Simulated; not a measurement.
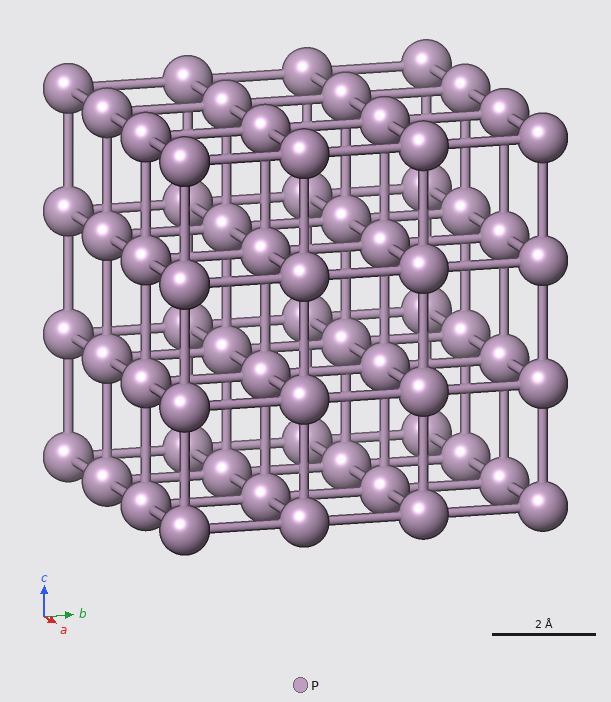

*The input geometry (ball-and-stick view of the cell of the calculation, repeated 3 × 3 × 3, seen slightly off an axis).*

Near neighbours in the crystal (not all of them lie inside the picture): P has 6 P at 2.45 Å.

# Single-point calculation, with input and output: P

System: P (Pm-3m, 1 atom in the cell).
Method: DFT, PBE, plane waves, PAW, no spin polarisation.

The structure was made by a generator, so it may or may not be a known phase.

### The input
```yaml
crystal:
  lattice:
    - [2.4472103034, 0.0, 0.0]
    - [0.0, 2.4472103034, 0.0]
    - [0.0, 0.0, 2.4472103034]
  atoms:
    - { symbol: P, position: [0.0, 0.0, 0.0] }
basis:
  ecutwfc: 420
kpoints:
  mp_grid: { grid: [16, 16, 16] }
hamiltonian:
  xc: pbe
scf:
  occupations: { method: fermi_dirac, width: 0.15 }
  convergence: { dr2_threshold: 1.0e-05 }
output:
  forces: true
  eigenvalues: true
  stress: true
```

Launched with:
```bash
dft run input.yaml --threads 1 --pin off --max-ram 2560MiB --backend cpu --events-out ev --progress --plain --runs-dir out
```

### Output
```
Warning: scf.convergence.dr2_threshold = 1e-5 eV is looser than this run's default, which is 1e-7 eV or tighter. The error in the forces grows as the threshold's square root, so leave the key out unless less accurate forces are enough
Warning: output.stress: scf.convergence.dr2_threshold = 1e-5 eV is looser than the 1e-10 eV advised for a printed stress (1e-10 eV for each atom of the cell: 1). What an SCF threshold leaves in a stress goes as its square root, and in the free energy as the threshold itself, and one threshold admits the most on a small cell: of the crystals measured, under no hybrid functional and no lock of the moments, on runs that ended without the residual-converged pass, on stresses that held no estimate of that error, the worst erred by over 100 MPa in a component at 1e-7 eV an atom and by under 5 at 1e-10. Set scf.convergence.dr2_threshold to 1e-10 eV or tighter. The threshold is an SCF's pass mark: one that does not reach it within its budget of iterations ends unconverged, or closes short of it on a stop that the run arms, and scf.convergence.dr2_threshold's page says what that costs each kind of run
Engine: dft, aarch64-unknown-linux-gnu
Pseudopotentials: kind: paw
Pseudopotential: P, paw, valence charge 5, recommended cutoff 420 eV (normal), P.paw
Functional definition: PBE
  parameter kappa = 0.804
  parameter beta = 0.06672455060314922
  exchange = pbe_x(kappa = kappa, mu = beta*pi^2/3)
  correlation = pbe_c(beta = beta)
Crystal: 1 atoms, lattice volume = 14.656 Å³
Basis set: ecut = 420 eV, 257 PW (Γ), exchange–correlation on 36×36×36 points (8 copies of the dense FFT grid, shifted against one another)
Bands: 7, of which v1, the nominal top of the filled ones, is band 3 counted from 1 (2 counted from 0)
Symmetry: 48 space group operations
Space group: Pm-3m (ITA 221), of the structure as read, at distance tolerance 2.4e-5 Å
k-points: 165 of 4096
Non-local potential: P, projectors of the file, l = 0: 2, l = 1: 2, l = 2: 2
PAW form: soft (Blöchl's): semilocal exchange-correlation on the pseudo side does not see the compensation charge
PAW one-centre angular grid: P, 110 points (default); XC on 64 Gauss nodes
Initial density: superposition of atomic densities (neutral atoms: chi_scale 0, normalization atom), corrected by the library's trained network
Initial wavefunctions: pseudopotential atomic-orbital guess
Functional: x = pbe(κ = 0.804, μ = 0.2195149727645171), c = pbe(β = 0.06672455060314922)
SCF iter   1: F=—  HF=-755.597627 eV  |F-HF|=—  |Δ(HF+E_count)|=         —  Δρ=2.11e-3  dr2=4.79e-4  ethr=1.77e-3  ⟨swp⟩=5.8  Hψ=10567  notcnv=0
preconditioner: auto → none  [metal: Δε(μ)=0.156 eV  Ē_g=15.754 eV  σ=0.150 eV  W_gap=0.24  n_scr=0 (ndim 8)  ℏωp=21.7 eV  f_vac=0.000  D(μ)=0.25/eV (n_scr^D=0)]
SCF iter   2: F=—  HF=-755.597657 eV  |F-HF|=—  |Δ(HF+E_count)|=   3.01e-5  Δρ=9.42e-4  dr2=6.64e-5  ethr=9.58e-6  ⟨swp⟩=1.9  Hψ=2679  notcnv=0
iter 3 did not close the SCF: its close was put off for the readings that it lacked (scf_convergence_deferred on its scf_iter line)
SCF iter   3: F=-755.597682 eV  HF=-755.597681 eV  |F-HF|=1.03e-6  |Δ(HF+E_count)|=   2.40e-5  Δρ=1.90e-4  dr2=3.12e-6  ethr=1.33e-6  ⟨swp⟩=1.0  Hψ=1147  notcnv=0
iter 4 did not close the SCF: its close was put off for the readings that it lacked (scf_convergence_deferred on its scf_iter line)
SCF iter   4: F=-755.597682 eV  HF=-755.597682 eV  |F-HF|=5.72e-9  |Δ(HF+E_count)|=   1.04e-6  Δρ=1.38e-5  dr2=2.89e-8  ethr=6.25e-8  ⟨swp⟩=1.4  Hψ=1228  notcnv=0
iter 5 did not close the SCF: its close was put off for the readings that it lacked (scf_convergence_deferred on its scf_iter line)
SCF iter   5: F=-755.597682 eV  HF=-755.597682 eV  |F-HF|=1.22e-10  |Δ(HF+E_count)|=   5.48e-9  Δρ=2.02e-6  dr2=5.93e-10  ethr=5.78e-10  ⟨swp⟩=2.2  Hψ=1552  notcnv=0
SCF iter   6: F=-755.597682 eV  HF=-755.597682 eV  |F-HF|=1.93e-12  |Δ(HF+E_count)|=  3.52e-11  Δρ=1.38e-7  dr2=2.77e-12  ethr=1.19e-11  ⟨swp⟩=2.7  Hψ=5820  notcnv=0
SCF 1 converged in 6 iterations: F = -755.597682 eV  dr2 = 2.77e-12
  greatest PAW one-centre occupation: 0.802 electrons in one spin orbital (limit 2), on the P atom at site 0 (counted from 0), in its partial waves of l = 0
```

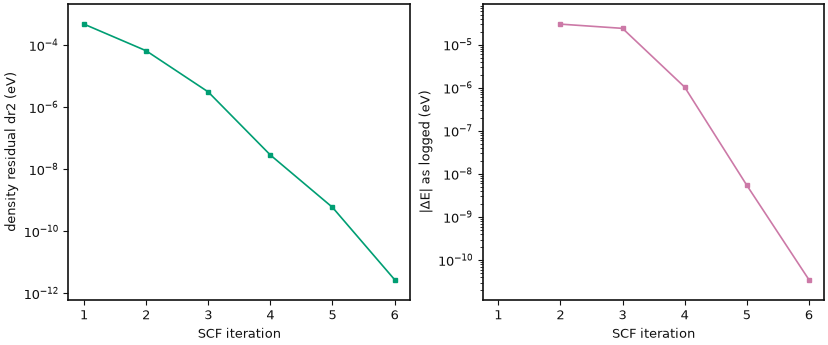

*Convergence of the self-consistent field: density residual dr2 and size of the energy change against the SCF iteration.*

The residual falls at every step.

```
SCF converged after 6 iterations
Free energy (F): -755.597682 eV
Harris-Foulkes:  -755.597682 eV  (|F-HF|=1.93e-12)
Internal energy: -755.577848 eV  (E = F + TS)
E sigma→0 (E₀):  -755.587765 eV
Entropy (-TS):   -0.019834 eV (-19.834 meV/atom)
Fermi energy:    10.980465 eV
--- Per-component energies (eV) ---
  E_band       = 21.044596
  E_kinetic    = 71.333302
  E_local      = -25.956003  (includes V_loc(G=0)·N_el)
  E_nonlocal   = 33.263292
  E_hartree    = 5.734646
  E_xc         = -62.071429
  E_vxc        = -61.644740  (∫ρ·V_xc dr)
  E_paw        = -569.194660  (= ΣΔE_a)
  E_vpaw       = -7.420557  (= ΣTr[D̂ρ^β])
  E_aug_tail   = 0.000003  (compensation charges beyond the density's cutoff)
  E_ewald      = -208.686998
  E_smearing   = -0.019834  (= −TS)
  E_closure    = 0.000000  (closes the sum)
  Σ components = -755.597682   (vs F -755.597682, Δ=0.00e0)
--- Forces (eV/Å), atoms counted from 1 ---
  atom   1  P     -0.00000000    -0.00000000     0.00000000
  max |Σ_I F_I| component: 9.24e-33 eV/Å
--- Stress (GPa, compression-positive) ---
       -0.055441       0.000000       0.000000
        0.000000      -0.055441       0.000000
        0.000000       0.000000      -0.055441
  P = ⅓ Tr σ = -0.0554 GPa (-0.554 kbar)
--- Band table (eV; the first three rows and the last of 165) ---
  k-point 0: bands = ["-5.5145", "15.9032", "15.9032", "15.9032", "17.6545", "17.6545", "25.1182"]
  k-point 1: bands = ["-5.4259", "14.3127", "15.9729", "15.9729", "17.7240", "19.1283", "25.4239"]
  k-point 2: bands = ["-5.1611", "12.1020", "16.1795", "16.1795", "17.9291", "20.9207", "26.3882"]
  k-point 164: bands = ["8.7430", "8.7430", "8.7430", "9.1865", "15.5862", "15.5862", "15.5862"]
```

### Key numbers

| quantity | value |
| --- | --- |
| outcome | converged |
| space group (tolerance 0.01 Å) | Pm-3m (221) |
| electrons treated | 5 |
| free energy | −755.5977 eV |
| Fermi energy | 10.980 eV |
| gap on the k-point mesh | none (metallic) |
| pressure | −0.06 GPa |
| largest force (length of the vector) | under 0.001 eV/Å |
| hardware | 1 thread of Arm Neoverse N1, 98 GiB of memory available, shared host |
| wall time | 2.5 s |
| peak memory | 0.25 GiB |

Settings chosen away from the usual ones: kpoints.mp_grid.grid set to [16, 16, 16] (from [24, 24, 24]); scf.convergence.dr2_threshold set to 1e-05. These settings are looser than, or depart from, a standard set-up, so the numbers are not reference values for this system. Warnings of the run: the SCF threshold is loose for the printed forces; the SCF threshold is looser than advised for the printed stress.
